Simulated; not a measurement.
# Heat capacity of LuBi from its phonons

LuBi, cubic, space group Fm3̄m (No. 225), a = 6.041 Å. The phonons behind the curve were computed with PBEsol+D3(BJ) by linear response on a 4 × 4 × 4 mesh of wavevectors, at the computed lattice constants.

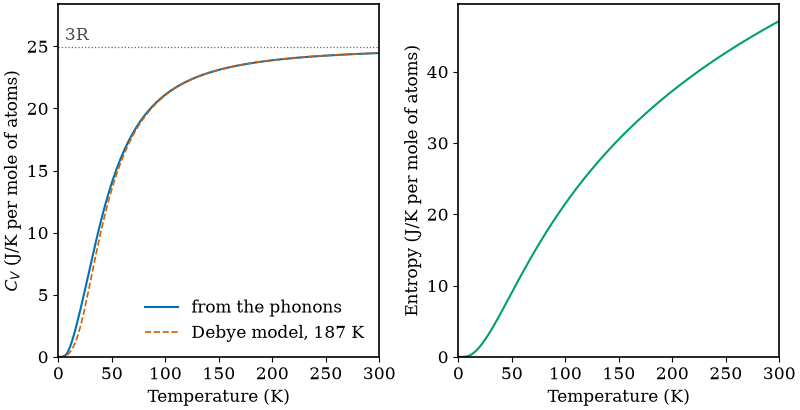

At 300 K the heat capacity is 24.5 J/K per mole of atoms, 98 % of the classical 3R = 24.9. It passes half of the classical value at 44 K. The highest phonon frequency is 141 cm⁻¹, which corresponds to 203 K: far below that temperature the stiffest modes are hardly excited. The dashed line is a Debye model with 187 K, taken from the second moment of the spectrum. It departs most near 24 K, where it is 1.4 J/K lower than the sum over the computed modes. The vibrational entropy at 300 K is 47.1 J/K per mole of atoms. The calculation is harmonic and at constant volume, so a measured heat capacity at constant pressure lies somewhat higher at high temperature.

The structure is taken as given: this run doesn't tell whether it is the form that the compound takes at room conditions.

Cost of the run (DFPT phonons, PBEsol+D3(BJ), LuBi, 2 atoms, k-mesh 16×16×16, cutoff 420 eV, q-mesh 4×4×4): 16 min of wall time on 8 threads of Arm Neoverse V2, shared host.
